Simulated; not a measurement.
## Run report: C, single-point calculation

System: C (P6/mmm, 2 atoms in the cell).
Method: DFT, r2SCAN, plane waves, PAW, no spin polarisation.

The structure derives from a Materials Project entry.

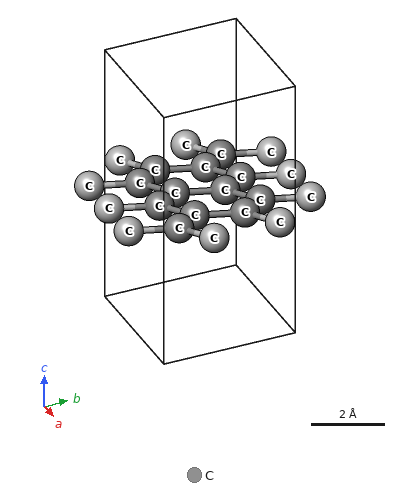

Figure 1. The structure (ball-and-stick view of the 3 × 2 repeat of the cell, with the vacuum cut short, seen slightly off an axis; neighbours outside the cell are drawn fainter). Near neighbours in the crystal (not all of them lie inside the picture): C has 3 C at 1.42 Å.

Input file
```yaml
crystal:
  lattice:
    - [2.4559599778, 0.0, 0.0]
    - [-1.2279799889, 2.1269237315, 0.0]
    - [0.0, 0.0, 8.5238459025]
  atoms:
    - { symbol: C, position: [0.3333333333, 0.6666666667, 0.0] }
    - { symbol: C, position: [0.6666666667, 0.3333333333, 0.0] }
basis:
  ecutwfc: 500
  ecutrho_ratio: 4
kpoints:
  mp_grid: { grid: [18, 18, 4] }
hamiltonian:
  xc: r2scan
scf:
  occupations: { method: gaussian, width: 0.15 }
  lower_state_search: full
output:
  forces: true
  eigenvalues: true
  stress: true
```

Hardware: 2 threads of Intel Xeon (Granite Rapids), 12 GiB of memory available, shared host.

Run as:
```bash
dft run input.yaml --threads 2 --pin off --max-ram 5120MiB --backend cpu --events-out ev --progress --plain --runs-dir out
```

Output
```
the run goes by scf.lower_state_search full: where its kind and settings allow, a search for a lower-energy state can add stability tests and further SCF calculations, which can take many times as long as the SCF (see the manual's entry of the key); standard usually adds fewer, off none
Engine: dft, x86_64-unknown-linux-gnu
Pseudopotentials: kind: paw
Pseudopotential: C, paw, valence charge 4, recommended cutoff 500 eV (meta_gga), C.paw
Functional definition: r2SCAN
  parameter k0 = 0.174
  parameter k1 = 0.065
  parameter a1 = 4.9479
  exchange = r2scan_x(k0 = k0, k1 = k1, a1 = a1)
  correlation = r2scan_c
Crystal: 2 atoms, lattice volume = 44.525 Å³
Basis set: ecut = 500 eV, 1141 PW (Γ), exchange–correlation on 72×72×256 points (64 copies of the dense FFT grid, shifted against one another)
Bands: 8, of which v1, the nominal top of the filled ones, is band 4 counted from 1 (3 counted from 0)
Symmetry: 24 space group operations
Space group: P6/mmm (ITA 191), of the structure as read, at distance tolerance 3.5e-5 Å
k-points: 111 of 1296
Non-local potential: C, projectors of the file, l = 0: 2, l = 1: 2, l = 2: 1
PAW form: soft (Blöchl's): semilocal exchange-correlation on the pseudo side does not see the compensation charge
PAW frozen core: C, regenerated for the run's functional (the file was generated under x = pbe(κ = 0.804, μ = 0.2195149727645171), c = pbe(β = 0.06672455060314922))
PAW one-centre angular grid: C, 302 points (default); XC on 239 of its mesh's 2573 points in the sphere
Initial density: superposition of atomic densities (neutral atoms: chi_scale 0, normalization atom), corrected by the library's trained network
Initial wavefunctions: pseudopotential atomic-orbital guess
Functional: x = r2scan, c = r2scan; τ floored in thin density (d = 2e-4 eV/Å³)
SCF iter   1: F=-503.299554 eV  HF=-503.260099 eV  |F-HF|=3.95e-2  |Δ(HF+E_count)|=         —  Δρ=5.29e-3  dr2=3.75e-3  dr2_τ=4.15e-1  ethr=1.77e-3  ⟨swp⟩=5.9  Hψ=6526  notcnv=0
preconditioner: auto → none  [metal: Δε(μ)=0.000 eV  Ē_g=17.731 eV  σ=0.150 eV  W_gap=0.00  n_scr=4 (ndim 8)  ℏωp=15.7 eV  f_vac=0.574  D(μ)=0.09/eV (n_scr^D=0)  sad-step TF]
SCF iter   2: F=-503.301202 eV  HF=-503.299408 eV  |F-HF|=1.79e-3  |Δ(HF+E_count)|=   3.93e-2  Δρ=3.66e-3  dr2=1.87e-3  dr2_τ=7.61e-5  ethr=4.68e-5  ⟨swp⟩=2.0  Hψ=2649  notcnv=0
SCF iter   3: F=-503.301246 eV  HF=-503.301255 eV  |F-HF|=9.10e-6  |Δ(HF+E_count)|=   1.85e-3  Δρ=1.13e-3  dr2=3.40e-4  dr2_τ=5.24e-5  ethr=2.34e-5  ⟨swp⟩=2.7  Hψ=1572  notcnv=0
SCF iter   4: F=-503.301288 eV  HF=-503.301240 eV  |F-HF|=4.78e-5  |Δ(HF+E_count)|=   1.47e-5  Δρ=6.58e-4  dr2=9.03e-5  dr2_τ=4.10e-6  ethr=4.25e-6  ⟨swp⟩=1.7  Hψ=1101  notcnv=0
SCF iter   5: F=-503.301298 eV  HF=-503.301295 eV  |F-HF|=3.04e-6  |Δ(HF+E_count)|=   5.48e-5  Δρ=2.97e-4  dr2=1.60e-5  dr2_τ=1.50e-6  ethr=1.13e-6  ⟨swp⟩=2.1  Hψ=1423  notcnv=0
SCF iter   6: F=-503.301299 eV  HF=-503.301299 eV  |F-HF|=3.27e-7  |Δ(HF+E_count)|=   4.37e-6  Δρ=1.07e-4  dr2=2.09e-6  dr2_τ=6.48e-8  ethr=2.00e-7  ⟨swp⟩=1.8  Hψ=1111  notcnv=0
SCF iter   7: F=-503.301300 eV  HF=-503.301300 eV  |F-HF|=2.30e-9  |Δ(HF+E_count)|=   5.91e-7  Δρ=2.21e-5  dr2=8.70e-8  dr2_τ=2.98e-9  ethr=1.25e-9  ⟨swp⟩=6.2  Hψ=5658  notcnv=0
SCF 1 converged in 7 iterations: F = -503.301300 eV  dr2 = 8.70e-8
  greatest PAW one-centre occupation: 0.687 electrons in one spin orbital (limit 2), on the C atom at site 1 (counted from 0), in its partial waves of l = 0
Symmetry: 1 space group operations
k-points: 652 of 1296 (time reversal used)
Initial density: read from a saved state, or passed on in memory by an earlier SCF of this step, an earlier step, the calling program or the single point that the run made first
iter 1 solved again at ethr=4.11e-8 eV; its pass at ethr=3.10e-3 eV (dr2=3.29e-6 eV) is discarded
SCF iter   1: F=-503.301300 eV  HF=-503.301300 eV  |F-HF|=2.75e-9  |Δ(HF+E_count)|=         —  Δρ=2.22e-5  dr2=8.78e-8  dr2_τ=2.94e-9  ethr=4.11e-8  ⟨swp⟩=3.8  Hψ=55943  notcnv=0
preconditioner: auto → none  [metal: Δε(μ)=0.000 eV  Ē_g=17.775 eV  σ=0.150 eV  W_gap=0.00  n_scr=4 (ndim 8)  ℏωp=15.7 eV  f_vac=0.576  D(μ)=0.09/eV (n_scr^D=0)]
SCF iter   2: F=-503.301300 eV  HF=-503.301300 eV  |F-HF|=4.40e-9  |Δ(HF+E_count)|=   2.96e-9  Δρ=1.02e-5  dr2=1.48e-8  dr2_τ=1.39e-9  ethr=1.10e-9  ⟨swp⟩=2.0  Hψ=10444  notcnv=0
SCF 2 converged in 2 iterations: F = -503.301300 eV  dr2 = 1.48e-8
an SCF from the run's close, with 23 of the crystal's symmetry operations given up (652 k-points in place of 111), reached no lower state that the run goes on to. This is no proof of a minimum
SCF converged after 7 iterations
Free energy (F): -503.301300 eV
Harris-Foulkes:  -503.301300 eV  (|F-HF|=2.30e-9)
Internal energy: -503.300255 eV  (E = F + TS)
E sigma→0 (E₀):  -503.300777 eV
Entropy (-TS):   -0.001045 eV (-0.522 meV/atom)
Fermi energy:    0.208691 eV
--- Per-component energies (eV) ---
  E_band       = -76.676138
  E_kinetic    = 181.732322
  E_local      = -1205.041561  (includes V_loc(G=0)·N_el)
  E_nonlocal   = 53.895414
  E_hartree    = 514.821421
  E_xc         = -94.353417
  E_vxc        = -130.819436  (∫ρ·V_xc dr)
  E_paw        = -201.761632  (= ΣΔE_a)
  E_vpaw       = -13.512593  (= ΣTr[D̂ρ^β])
  E_aug_tail   = 0.000011  (compensation charges beyond the density's cutoff)
  E_vtau       = 7.421807  (kinetic-family band-sum trace: ∫τ·v_τ [+ j·A + Jᵃ·Aᵃ] dr)
  E_ewald      = 247.456735
  E_core_change = -0.049547  (= ΣΔE_core)
  E_smearing   = -0.001045  (= −TS)
  E_closure    = 0.000000  (closes the sum)
  Σ components = -503.301300   (vs F -503.301300, Δ=0.00e0)
--- Forces (eV/Å), atoms counted from 1 ---
  atom   1  C      0.00000000    -0.00000000     0.00000000
  atom   2  C      0.00000000     0.00000000     0.00000000
  max |Σ_I F_I| component: 7.40e-17 eV/Å
--- Stress (GPa, compression-positive) ---
       -0.018939       0.000000       0.000000
        0.000000      -0.018939       0.000000
        0.000000       0.000000      -0.000152
  P = ⅓ Tr σ = -0.0127 GPa (-0.127 kbar)
--- Band table (eV; the first three rows and the last of 111) ---
  k-point 0: bands = ["-20.6680", "-7.9427", "-3.0540", "-3.0540", "3.5698", "6.0182", "7.4974", "8.9506"]
  k-point 1: bands = ["-20.6681", "-7.9429", "-3.0540", "-3.0540", "3.7680", "5.2552", "8.5196", "8.9506"]
  k-point 2: bands = ["-20.6681", "-7.9430", "-3.0540", "-3.0540", "4.3225", "4.3776", "8.9506", "8.9506"]
  k-point 110: bands = ["-13.3362", "-13.3362", "-10.9882", "0.2087", "0.2087", "11.3133", "13.9020", "13.9020"]
```

Results in brief

```csv
quantity,value
outcome,converged
space group (tolerance 0.01 Å),P6/mmm (191)
electrons treated,8
free energy,−503.3013 eV
Fermi energy,0.209 eV
gap on the k-point mesh,none (metallic)
pressure,−0.01 GPa
largest force (length of the vector),under 0.001 eV/Å
wall time,27 s (CPU time 52 s)
peak memory,0.91 GiB
```

Notes

Settings chosen away from the usual ones: scf.lower_state_search set to full; basis.ecutrho_ratio set to 4.
